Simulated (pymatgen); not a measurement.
# Ba₂MnMoO₆: powder lines when the lattice is scaled

Ba₂MnMoO₆ (space group Fm3̄m, No. 225), a = 8.182 Å. Kinematic patterns for Co Kα₁ radiation (1.7890 Å), computed for this cell and for copies with all axes scaled by −1.0 % and +0.5 %.

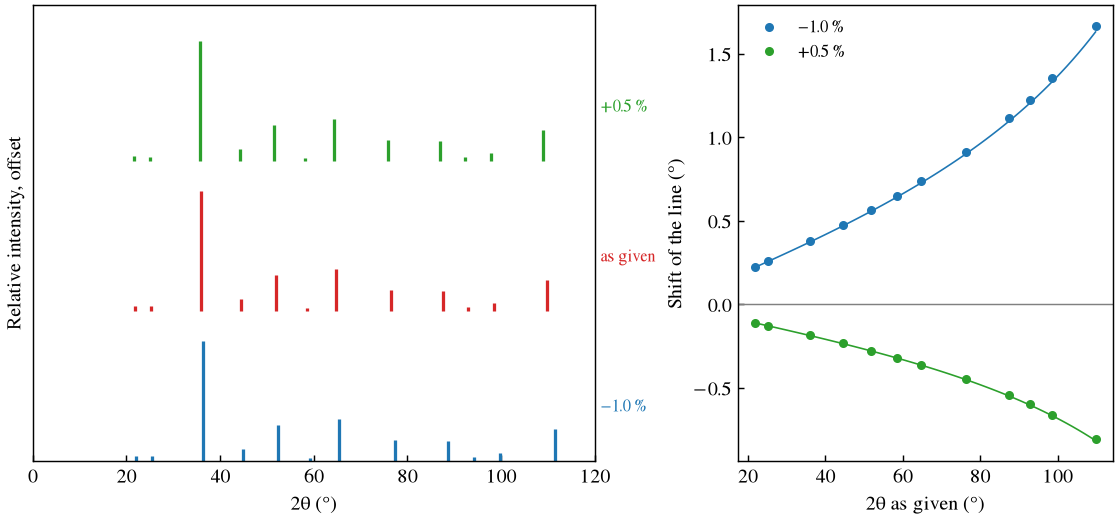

When every axis shrinks by 1.0 %, (111) at 21.83° moves by 0.22° and (642) at 109.80° by 1.66°. Differentiating Bragg's law gives Δ(2θ) = −2 tan θ · Δd/d (the curves on the right), so the same strain shifts lines at high angles most. That's why lattice constants are best taken from them.

Measured cost of the runs behind these results (pymatgen, X-ray powder pattern, Ba2MnMoO6): 3 runs, 1.5 s each, on 1 thread of Arm Neoverse V1, shared host.
